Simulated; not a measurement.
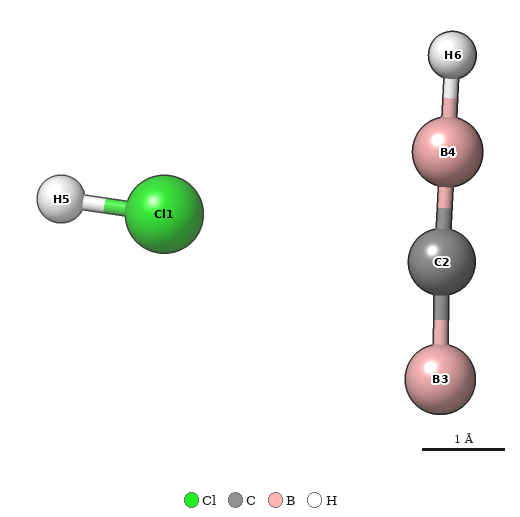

The structure (ball-and-stick view, seen on its broad side; atoms are numbered from 1 in the order of the input). Bond lengths as drawn: B–C 1.35 to 1.43 Å, B–H 1.18 Å and Cl–H 1.28 Å.

# Single-point calculation of CH2B2Cl (charge −1)

The run: single-point calculation of CH2B2Cl, charge −1. Method and program: RKS r2SCAN-D4/def2-TZVPPD.

The geometry comes from this level: PBE0-D4/def2-TZVPD.

**Input**
```yaml
crystal:
  periodic: [false, false, false]
  atoms:
    - {symbol: Cl, position_ang: [-1.193386, -2.588423, 0.078738]}
    - {symbol: C, position_ang: [0.410344, 0.472407, -0.061660]}
    - {symbol: B, position_ang: [1.736177, 0.007087, -0.345745]}
    - {symbol: B, position_ang: [-0.815230, 0.960767, 0.204053]}
    - {symbol: H, position_ang: [-1.761686, -3.737404, 0.124955]}
    - {symbol: H, position_ang: [-1.893330, 1.384687, 0.437487]}
basis:
  gaussian: {orbitals: "def2-TZVPPD.json"}
total_charge: -1
hamiltonian: {xc: r2scan, dispersion: d4}
```

Hardware: 2 threads of Arm Neoverse V1, 23 GiB of memory available, shared host.

Launched with:
```bash
dft run in.yaml --threads 2 --pin off --events-out ev --progress --plain --max-ram 4352MiB
```

**Output**
```
Functional definition: r2SCAN
  name "r2SCAN"
  cite "Furness, Kaplan, Ning, Perdew & Sun, J. Phys. Chem. Lett. 11, 8208 (2020) doi:10.1021/acs.jpclett.0c02405"
  cite "Furness, Kaplan, Ning, Perdew & Sun, J. Phys. Chem. Lett. 11, 9248 (2020) doi:10.1021/acs.jpclett.0c03077"
  parent r2scan
  parameter k0 = 0.174
  parameter k1 = 0.065
  parameter a1 = 4.9479
  exchange = r2scan_x(k0 = k0, k1 = k1, a1 = a1)
  correlation = r2scan_c
946 factors; their error is unknown
mean field evaluation 1: about -14933.5608 eV, gradient 5.0e1 eV
mean field evaluation 2: about -14861.6098 eV, gradient 1.2e2 eV
mean field evaluation 4: about -14939.7681 eV, gradient 1.4e1 eV
mean field evaluation 8: about -14940.4905 eV, gradient 2.1e-1 eV
mean field evaluation 16: about -14940.4811 eV, gradient 6.8e-4 eV
mean field -14940.48109748 eV, -549.0525533107 hartree, gradient 4.2e-5 eV, S^2 0.000000; 0 other end points of the search recorded, 0 dependent functions left out
reference -14940.48111759 eV, -549.0525540496 hartree; 18, 18 occupied and 178, 178 virtual orbitals, 946 factors
Total energy: -14940.51618912 eV, -549.0538429045 hartree
```

**Key numbers**

```tsv
quantity	value
outcome	converged
total energy	−14940.5162 eV
mean-field energy	−14940.4811 eV
dispersion energy	−0.0351 eV
SCF solution under orbital rotations	stable
wall time	4.2 s (CPU time 7.8 s)
peak memory	0.21 GiB
```
